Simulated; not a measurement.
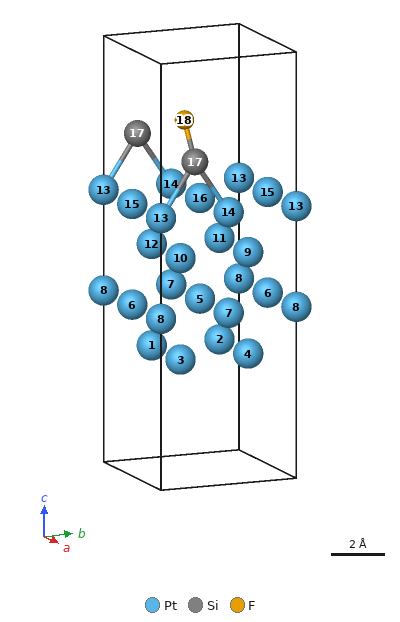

The input geometry (ball-and-stick view of the cell of the calculation, with the vacuum cut short, seen slightly off an axis; bonded neighbours outside the cell are drawn too; atoms are numbered from 1 in the order of the input). An atom can appear more than once, as a periodic image.

**Pt$_{16}$SiF: geometry relaxation (part 1 of 3)**

- system: Pt$_{16}$SiF (slab, 18 atoms in the cell)
- method: DFT PBE+D3(BJ), scalar-relativistic, plane waves, PAW, no spin polarisation

The structure derives from an entry of the Crystallography Open Database. The input holds or restrains some coordinates. Forces given for the steps count only the free coordinates. It belongs to a series of runs on one base structure; here: SiF put at a bridge Pt-Pt site. Figures and captions count atoms from 1; the log counts them from 0 in places.

What the program printed:
```
Engine: dft, x86_64-unknown-linux-gnu
Pseudopotentials: kind: paw
Pseudopotential: Pt, paw, valence charge 18, recommended cutoff 420 eV (normal), Pt.paw
Pseudopotential: Si, paw, valence charge 4, recommended cutoff 420 eV (normal), Si.paw
Pseudopotential: F, paw, valence charge 7, recommended cutoff 420 eV (normal), F.paw
Functional definition: PBE
  parameter kappa = 0.804
  parameter beta = 0.06672455060314922
  exchange = pbe_x(kappa = kappa, mu = beta*pi^2/3)
  correlation = pbe_c(beta = beta)
Crystal: 18 atoms, lattice volume = 816.186 Å³
Basis set: ecut = 420 eV, 15941 PW (Γ), exchange–correlation on 80×80×360 points (8 copies of the dense FFT grid, shifted against one another)
Bands: 180, of which v1, the nominal top of the filled ones, is band 150 counted from 1 (149 counted from 0)
Symmetry: 1 space group operations
Space group: P1 (ITA 1), of the structure as read, at distance tolerance 9.3e-5 Å
k-points: 13 of 25 (time reversal used)
Non-local potential: Pt, projectors of the file, l = 0: 3, l = 1: 2, l = 2: 2, l = 3: 1
Non-local potential: Si, projectors of the file, l = 0: 2, l = 1: 2, l = 2: 2
Non-local potential: F, projectors of the file, l = 0: 2, l = 1: 2, l = 2: 1
PAW form: soft (Blöchl's): semilocal exchange-correlation on the pseudo side does not see the compensation charge
PAW one-centre angular grid: Pt, 590 points (default); XC on 64 Gauss nodes
PAW one-centre angular grid: Si, 110 points (default); XC on 64 Gauss nodes
PAW one-centre angular grid: F, 110 points (default); XC on 64 Gauss nodes
Initial density: superposition of atomic densities (neutral atoms: chi_scale 0, normalization atom), corrected by the library's trained network
Initial wavefunctions: pseudopotential atomic-orbital guess
Functional: x = pbe(κ = 0.804, μ = 0.2195149727645171), c = pbe(β = 0.06672455060314922)
SCF iter   1: F=—  HF=-201816.429923 eV  |F-HF|=—  |Δ(HF+E_count)|=         —  Δρ=6.88e-3  dr2=2.82e0  ethr=1.77e-3  p=0.058 e·Å  D=1.28e-2 V/Å  ΔV_dip=-0.34 eV  dr2_dipole=3.86e-1  V_vac-E_F(+/−)=4.84/5.18 eV  ⟨swp⟩=7.7  Hψ=10121  notcnv=0  defer=109
efield: sawtooth ramp at fractional position 0.9804 (placed from the atoms, in the widest stretch of the axis that holds none; the zero of the levels goes with the place), width 0.0400; the density the first Hamiltonian is built on has a dipole p = 0.058 e·Å; the dipole correction subtracts the counter field D = 1.28e-2 V/Å, which shifts the + side's vacuum level by -0.34 eV against the − side's; the planar-averaged density in the ramp window peaks in size at 6.1e-6 e/Å³
preconditioner: auto → LDOS  [metal: Δε(μ)=0.017 eV  Ē_g=7.363 eV  σ=0.100 eV  W_gap=0.09  n_scr=158 (ndim 8)  ℏωp=17.0 eV  f_vac=0.609  D(μ)=31.58/eV (n_scr^D=274)  β→1.0]
SCF iter   2: F=—  HF=-201816.363442 eV  |F-HF|=—  |Δ(HF+E_count)|=   6.65e-2  Δρ=4.24e-3  dr2=2.76e-1  ethr=9.44e-4  p=0.076 e·Å  D=1.68e-2 V/Å  ΔV_dip=-0.44 eV  dr2_dipole=1.25e-2  V_vac-E_F(+/−)=5.29/5.74 eV  ⟨swp⟩=2.0  Hψ=2934  notcnv=0  defer=243
SCF iter   3: F=—  HF=-201816.346543 eV  |F-HF|=—  |Δ(HF+E_count)|=   1.69e-2  Δρ=1.75e-3  dr2=1.84e-1  ethr=9.23e-5  p=0.067 e·Å  D=1.49e-2 V/Å  ΔV_dip=-0.39 eV  dr2_dipole=5.01e-4  V_vac-E_F(+/−)=5.22/5.61 eV  ⟨swp⟩=2.8  Hψ=3452  notcnv=0  defer=243
SCF iter   4: F=—  HF=-201816.332382 eV  |F-HF|=—  |Δ(HF+E_count)|=   1.42e-2  Δρ=9.21e-4  dr2=2.03e-2  ethr=6.16e-5  p=0.074 e·Å  D=1.65e-2 V/Å  ΔV_dip=-0.44 eV  dr2_dipole=4.07e-5  V_vac-E_F(+/−)=5.26/5.69 eV  ⟨swp⟩=2.0  Hψ=3049  notcnv=0  defer=243
SCF iter   5: F=—  HF=-201816.331437 eV  |F-HF|=—  |Δ(HF+E_count)|=   9.44e-4  Δρ=4.20e-4  dr2=7.38e-3  ethr=6.78e-6  p=0.075 e·Å  D=1.66e-2 V/Å  ΔV_dip=-0.44 eV  dr2_dipole=2.29e-4  V_vac-E_F(+/−)=5.25/5.68 eV  ⟨swp⟩=2.0  Hψ=3320  notcnv=0  defer=217
SCF iter   6: F=—  HF=-201816.331061 eV  |F-HF|=—  |Δ(HF+E_count)|=   3.76e-4  Δρ=1.36e-4  dr2=9.78e-4  ethr=2.47e-6  p=0.076 e·Å  D=1.68e-2 V/Å  ΔV_dip=-0.44 eV  dr2_dipole=6.81e-5  V_vac-E_F(+/−)=5.24/5.68 eV  ⟨swp⟩=2.3  Hψ=3057  notcnv=0  defer=217
SCF iter   7: F=—  HF=-201816.331069 eV  |F-HF|=—  |Δ(HF+E_count)|=   8.12e-6  Δρ=5.58e-5  dr2=4.56e-5  ethr=3.27e-7  p=0.076 e·Å  D=1.67e-2 V/Å  ΔV_dip=-0.44 eV  dr2_dipole=1.29e-5  V_vac-E_F(+/−)=5.24/5.69 eV  ⟨swp⟩=1.9  Hψ=2765  notcnv=0  defer=217
SCF iter   8: F=-201816.331107 eV  HF=-201816.331107 eV  |F-HF|=2.17e-7  |Δ(HF+E_count)|=   3.78e-5  Δρ=1.56e-5  dr2=4.90e-6  ethr=7.53e-9  p=0.075 e·Å  D=1.66e-2 V/Å  ΔV_dip=-0.44 eV  dr2_dipole=1.81e-7  V_vac-E_F(+/−)=5.24/5.68 eV  ⟨swp⟩=30.2  Hψ=25131  notcnv=0
SCF 1 converged in 8 iterations: F = -201816.331107 eV  dr2 = 4.90e-6
  greatest PAW one-centre occupation: 1.000 electrons in one spin orbital (limit 2), on the Pt atom at site 8 (counted from 0), in its partial waves of l = 0
relax step   1: F+E_penalty+E_count = -201816.33110694 eV  Δ(F+E_penalty+E_count) = +0.000e0 eV  max|allowed force component| = 2.384e0 eV/Å  Δτ_max = 0.0000 Å  (8 SCF iters, dr2 threshold 2.25e-5 eV, accepted)
Initial density: handed on by an earlier stage of this run
Initial wavefunctions: those handed on with the density
iter 1 solved again at ethr=4.02e-4 eV; its pass at ethr=3.10e-3 eV (dr2=1.20e0 eV) is discarded
SCF iter   1: F=—  HF=-201817.188708 eV  |F-HF|=—  |Δ(HF+E_count)|=         —  Δρ=9.13e-3  dr2=1.23e0  ethr=4.02e-4  p=0.075 e·Å  D=1.66e-2 V/Å  ΔV_dip=-0.44 eV  dr2_dipole=3.81e-1  V_vac-E_F(+/−)=5.27/5.71 eV  ⟨swp⟩=2.0  Hψ=8580  notcnv=0  defer=233
efield: sawtooth ramp at fractional position 0.9804 (handed on by an earlier solve), width 0.0400; the density the first Hamiltonian is built on has a dipole p = 0.075 e·Å; the dipole correction subtracts the counter field D = 1.66e-2 V/Å, which shifts the + side's vacuum level by -0.44 eV against the − side's; the planar-averaged density in the ramp window peaks in size at 1.1e-6 e/Å³
preconditioner: auto → LDOS  [metal: Δε(μ)=0.013 eV  Ē_g=7.470 eV  σ=0.100 eV  W_gap=0.07  n_scr=158 (ndim 8)  ℏωp=17.0 eV  f_vac=0.610  D(μ)=33.91/eV (n_scr^D=306)  β→1.0]
SCF iter   2: F=—  HF=-201817.170064 eV  |F-HF|=—  |Δ(HF+E_count)|=   1.86e-2  Δρ=3.64e-3  dr2=2.63e-1  ethr=4.02e-4  p=0.053 e·Å  D=1.17e-2 V/Å  ΔV_dip=-0.31 eV  dr2_dipole=9.63e-4  V_vac-E_F(+/−)=5.37/5.68 eV  ⟨swp⟩=2.0  Hψ=3377  notcnv=0  defer=233
SCF iter   3: F=—  HF=-201817.129824 eV  |F-HF|=—  |Δ(HF+E_count)|=   4.02e-2  Δρ=2.02e-3  dr2=9.21e-2  ethr=8.79e-5  p=0.039 e·Å  D=8.55e-3 V/Å  ΔV_dip=-0.23 eV  dr2_dipole=6.50e-3  V_vac-E_F(+/−)=5.44/5.67 eV  ⟨swp⟩=3.0  Hψ=4654  notcnv=0  defer=238
SCF iter   4: F=—  HF=-201817.111319 eV  |F-HF|=—  |Δ(HF+E_count)|=   1.85e-2  Δρ=6.33e-4  dr2=1.13e-2  ethr=3.08e-5  p=0.036 e·Å  D=7.97e-3 V/Å  ΔV_dip=-0.21 eV  dr2_dipole=2.07e-3  V_vac-E_F(+/−)=5.45/5.66 eV  ⟨swp⟩=2.7  Hψ=3488  notcnv=0  defer=238
SCF iter   5: F=—  HF=-201817.110003 eV  |F-HF|=—  |Δ(HF+E_count)|=   1.32e-3  Δρ=2.61e-4  dr2=1.90e-3  ethr=3.77e-6  p=0.036 e·Å  D=7.96e-3 V/Å  ΔV_dip=-0.21 eV  dr2_dipole=2.07e-4  V_vac-E_F(+/−)=5.45/5.66 eV  ⟨swp⟩=2.0  Hψ=3187  notcnv=0  defer=238
SCF iter   6: F=—  HF=-201817.109942 eV  |F-HF|=—  |Δ(HF+E_count)|=   6.15e-5  Δρ=1.26e-4  dr2=3.26e-4  ethr=6.34e-7  p=0.036 e·Å  D=7.94e-3 V/Å  ΔV_dip=-0.21 eV  dr2_dipole=1.31e-5  V_vac-E_F(+/−)=5.45/5.66 eV  ⟨swp⟩=2.0  Hψ=3468  notcnv=0  defer=238
SCF iter   7: F=-201817.109896 eV  HF=-201817.109961 eV  |F-HF|=6.58e-5  |Δ(HF+E_count)|=   1.97e-5  Δρ=6.87e-5  dr2=9.06e-5  ethr=3.34e-8  p=0.036 e·Å  D=7.94e-3 V/Å  ΔV_dip=-0.21 eV  dr2_dipole=2.25e-7  V_vac-E_F(+/−)=5.45/5.66 eV  ⟨swp⟩=24.5  Hψ=25616  notcnv=0
SCF 2 converged in 7 iterations: F = -201817.109896 eV  dr2 = 9.06e-5
  greatest PAW one-centre occupation: 1.000 electrons in one spin orbital (limit 2), on the Pt atom at site 6 (counted from 0), in its partial waves of l = 0
relax step   2: F+E_penalty+E_count = -201817.10989556 eV  Δ(F+E_penalty+E_count) = -7.788e-1 eV  max|allowed force component| = 7.528e-1 eV/Å  Δτ_max = 0.1938 Å  (7 SCF iters, dr2 threshold 1.00e-4 eV, accepted)
[... from here on the SCF iterations and repeated set-up lines of each step are left out, up to the last step ...]
SCF 3 converged in 8 iterations: F = -201817.178164 eV  dr2 = 1.27e-5
relax step   3: F+E_penalty+E_count = -201817.17816420 eV  Δ(F+E_penalty+E_count) = -6.827e-2 eV  max|allowed force component| = 1.985e0 eV/Å  Δτ_max = 0.1944 Å  (8 SCF iters, dr2 threshold 3.54e-5 eV, accepted)
SCF 4 converged in 6 iterations: F = -201817.275470 eV  dr2 = 6.29e-5
relax step   4: F+E_penalty+E_count = -201817.27546981 eV  Δ(F+E_penalty+E_count) = -9.731e-2 eV  max|allowed force component| = 3.215e-1 eV/Å  Δτ_max = 0.2000 Å  (6 SCF iters, dr2 threshold 1.00e-4 eV, accepted)
SCF 5 converged in 8 iterations: F = -201817.369132 eV  dr2 = 1.77e-6
relax step   5: F+E_penalty+E_count = -201817.36913199 eV  Δ(F+E_penalty+E_count) = -9.366e-2 eV  max|allowed force component| = 6.418e-1 eV/Å  Δτ_max = 0.1991 Å  (8 SCF iters, dr2 threshold 6.46e-6 eV, accepted)
SCF 6 converged in 7 iterations: F = -201817.547922 eV  dr2 = 1.54e-5
relax step   6: F+E_penalty+E_count = -201817.54792165 eV  Δ(F+E_penalty+E_count) = -1.788e-1 eV  max|allowed force component| = 1.057e0 eV/Å  Δτ_max = 0.1958 Å  (7 SCF iters, dr2 threshold 2.57e-5 eV, accepted)
SCF 7 converged in 7 iterations: F = -201817.859882 eV  dr2 = 3.39e-5
relax step   7: F+E_penalty+E_count = -201817.85988159 eV  Δ(F+E_penalty+E_count) = -3.120e-1 eV  max|allowed force component| = 1.065e0 eV/Å  Δτ_max = 0.1951 Å  (7 SCF iters, dr2 threshold 1.00e-4 eV, accepted)
SCF 8 converged in 7 iterations: F = -201818.209200 eV  dr2 = 4.43e-5
relax step   8: F+E_penalty+E_count = -201818.20920019 eV  Δ(F+E_penalty+E_count) = -3.493e-1 eV  max|allowed force component| = 9.161e-1 eV/Å  Δτ_max = 0.1949 Å  (7 SCF iters, dr2 threshold 1.00e-4 eV, accepted)
SCF 9 converged in 7 iterations: F = -201818.452552 eV  dr2 = 4.85e-5
relax step   9: F+E_penalty+E_count = -201818.45255247 eV  Δ(F+E_penalty+E_count) = -2.434e-1 eV  max|allowed force component| = 3.720e-1 eV/Å  Δτ_max = 0.1977 Å  (7 SCF iters, dr2 threshold 1.00e-4 eV, accepted)
SCF 10 converged in 7 iterations: F = -201818.531066 eV  dr2 = 8.60e-6
relax step  10: F+E_penalty+E_count = -201818.53106551 eV  Δ(F+E_penalty+E_count) = -7.851e-2 eV  max|allowed force component| = 2.256e-1 eV/Å  Δτ_max = 0.2000 Å  (7 SCF iters, dr2 threshold 2.28e-5 eV, accepted)
SCF 11 converged in 7 iterations: F = -201818.568317 eV  dr2 = 4.50e-6
relax step  11: F+E_penalty+E_count = -201818.56831667 eV  Δ(F+E_penalty+E_count) = -3.725e-2 eV  max|allowed force component| = 7.795e-2 eV/Å  Δτ_max = 0.2000 Å  (7 SCF iters, dr2 threshold 8.39e-6 eV, accepted)
SCF 12 converged in 9 iterations: F = -201818.573679 eV  dr2 = 6.70e-8
relax step  12: F+E_penalty+E_count = -201818.57367939 eV  Δ(F+E_penalty+E_count) = -5.363e-3 eV  max|allowed force component| = 4.758e-2 eV/Å  Δτ_max = 0.1263 Å  (9 SCF iters, accepted)
SCF iter   1: F=—  HF=-201818.574553 eV  |F-HF|=—  |Δ(HF+E_count)|=         —  Δρ=5.82e-4  dr2=1.51e-3  ethr=3.56e-6  p=-0.104 e·Å  D=-2.31e-2 V/Å  ΔV_dip=0.61 eV  dr2_dipole=4.56e-5  V_vac-E_F(+/−)=6.24/5.63 eV  ⟨swp⟩=3.0  Hψ=4875  notcnv=0  defer=251
efield: sawtooth ramp at fractional position 0.9804 (handed on by an earlier solve), width 0.0400; the density the first Hamiltonian is built on has a dipole p = -0.104 e·Å; the dipole correction subtracts the counter field D = -2.31e-2 V/Å, which shifts the + side's vacuum level by +0.61 eV against the − side's; the planar-averaged density in the ramp window peaks in size at 1.8e-6 e/Å³
preconditioner: auto → LDOS  [metal: Δε(μ)=0.010 eV  Ē_g=7.752 eV  σ=0.100 eV  W_gap=0.06  n_scr=158 (ndim 8)  ℏωp=17.0 eV  f_vac=0.619  D(μ)=35.36/eV (n_scr^D=322)  β→1.0]
SCF iter   2: F=—  HF=-201818.574481 eV  |F-HF|=—  |Δ(HF+E_count)|=   7.20e-5  Δρ=2.17e-4  dr2=8.29e-4  ethr=5.07e-7  p=-0.103 e·Å  D=-2.29e-2 V/Å  ΔV_dip=0.61 eV  dr2_dipole=9.00e-5  V_vac-E_F(+/−)=6.23/5.63 eV  ⟨swp⟩=3.0  Hψ=4551  notcnv=0  defer=251
SCF iter   3: F=—  HF=-201818.574322 eV  |F-HF|=—  |Δ(HF+E_count)|=   1.60e-4  Δρ=6.61e-5  dr2=1.18e-4  ethr=2.77e-7  p=-0.103 e·Å  D=-2.29e-2 V/Å  ΔV_dip=0.61 eV  dr2_dipole=6.24e-6  V_vac-E_F(+/−)=6.23/5.63 eV  ⟨swp⟩=2.0  Hψ=3514  notcnv=0  defer=251
SCF iter   4: F=—  HF=-201818.574304 eV  |F-HF|=—  |Δ(HF+E_count)|=   1.72e-5  Δρ=2.56e-5  dr2=1.25e-5  ethr=3.93e-8  p=-0.104 e·Å  D=-2.30e-2 V/Å  ΔV_dip=0.61 eV  dr2_dipole=1.93e-6  V_vac-E_F(+/−)=6.23/5.63 eV  ⟨swp⟩=2.8  Hψ=3752  notcnv=0  defer=251
SCF iter   5: F=—  HF=-201818.573779 eV  |F-HF|=—  |Δ(HF+E_count)|=   5.26e-4  Δρ=1.25e-5  dr2=5.40e-6  ethr=4.19e-9  p=-0.103 e·Å  D=-2.29e-2 V/Å  ΔV_dip=0.61 eV  dr2_dipole=6.67e-7  V_vac-E_F(+/−)=6.23/5.63 eV  ⟨swp⟩=2.8  Hψ=3482  notcnv=0  defer=251
SCF iter   6: F=—  HF=-201818.573780 eV  |F-HF|=—  |Δ(HF+E_count)|=   7.80e-7  Δρ=6.77e-6  dr2=1.43e-6  ethr=1.81e-9  p=-0.103 e·Å  D=-2.29e-2 V/Å  ΔV_dip=0.61 eV  dr2_dipole=7.41e-9  V_vac-E_F(+/−)=6.23/5.63 eV  ⟨swp⟩=1.7  Hψ=2719  notcnv=0  defer=251
SCF iter   7: F=—  HF=-201818.573780 eV  |F-HF|=—  |Δ(HF+E_count)|=   3.35e-7  Δρ=3.51e-6  dr2=3.57e-7  ethr=4.79e-10  p=-0.103 e·Å  D=-2.29e-2 V/Å  ΔV_dip=0.61 eV  dr2_dipole=7.79e-9  V_vac-E_F(+/−)=6.23/5.63 eV  ⟨swp⟩=1.5  Hψ=2491  notcnv=0  defer=251
SCF iter   8: F=-201818.573780 eV  HF=-201818.573780 eV  |F-HF|=4.01e-8  |Δ(HF+E_count)|=   1.42e-7  Δρ=1.56e-6  dr2=4.93e-8  ethr=3.34e-11  p=-0.103 e·Å  D=-2.29e-2 V/Å  ΔV_dip=0.61 eV  dr2_dipole=1.57e-9  V_vac-E_F(+/−)=6.23/5.63 eV  ⟨swp⟩=18.6  Hψ=19168  notcnv=0
SCF 13 converged in 8 iterations: F = -201818.573780 eV  dr2 = 4.93e-8
relax step  13: F+E_penalty+E_count = -201818.57378014 eV  Δ(F+E_penalty+E_count) = -1.007e-4 eV  max|allowed force component| = 1.078e-2 eV/Å  Δτ_max = 0.0154 Å  (8 SCF iters, accepted)
```

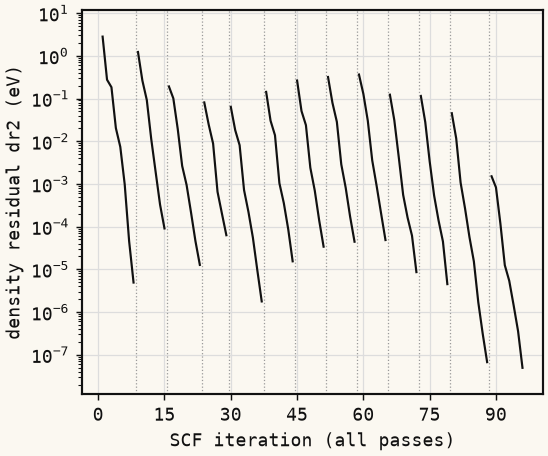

Convergence of the self-consistent field: density residual dr2 against the SCF iteration. The dotted lines part the SCF passes of the relaxation: geometry steps, rejected trials and re-solves on a re-selected basis. The 13 passes take 6 to 9 iterations each, 96 in all.

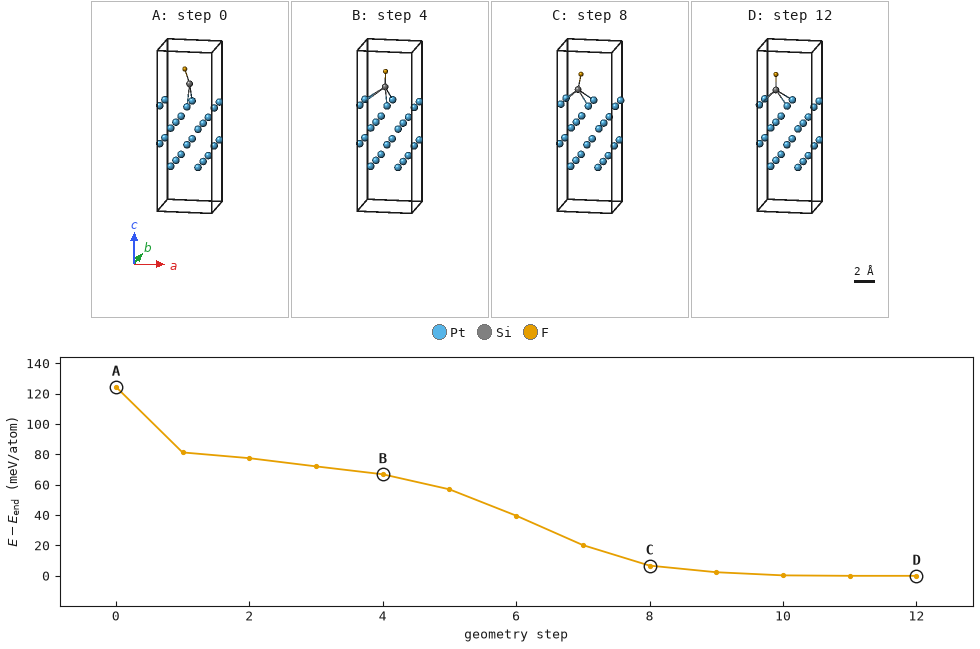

Frames of the restrained relaxation (ball-and-stick view of the cell of the calculation, with the vacuum cut short (origin shifted), seen slightly off an axis) above the curves, on which the letters mark them (the first geometry is step 0 here and step 1 in the log).

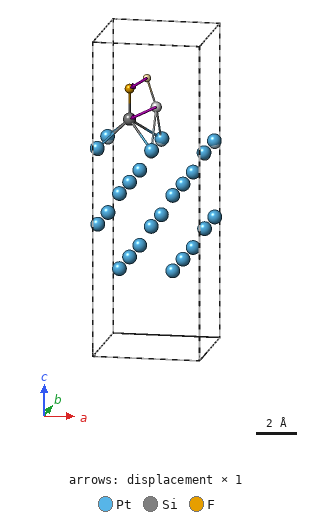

Start (faint) and end (solid) with the displacements as pink arrows, at true length (ball-and-stick view of the cell of the calculation, with the vacuum cut short (origin shifted), seen slightly off an axis). The largest move is that of Si17, 1.55 Å. By element the largest moves are Si 1.55 Å, F 1.17 Å, Pt 0.10 Å. The lattice vectors keep their values. Distances before and after: Pt15–Si17 3.727 → 2.370 Å, Pt13–Si17 2.484 → 2.371 Å, Si17–F18 1.629 → 1.597 Å. New bonds form: Pt15–Si17 (3.73 → 2.37 Å), Pt16–Si17 (3.73 → 2.37 Å). Among the angles that change: Pt14–Si17–F18 150.6° → 122.5°, Pt13–Si17–F18 135.0° → 122.5°, Pt13–Si17–Pt14 68.0° → 73.2°. The energy falls by 125 meV per atom in 12 geometry steps. Largest force component: 2.4 eV/Å at the start, 0.011 eV/Å at the end. (Atoms are counted from 1 in the order of the input.)

The PBE+D3(BJ) relaxation behind this (18 atoms in its input) needed 11 min (wall time) on 4 threads of Intel Xeon Platinum 8488C (Sapphire Rapids), with a peak memory of 3.5 GiB. Command: `dft run input.yaml --threads 4 --pin off --max-ram 10240MiB --backend cpu --events-out ev --progress --plain --runs-dir out`. The host was shared with other jobs. The program was a development build.
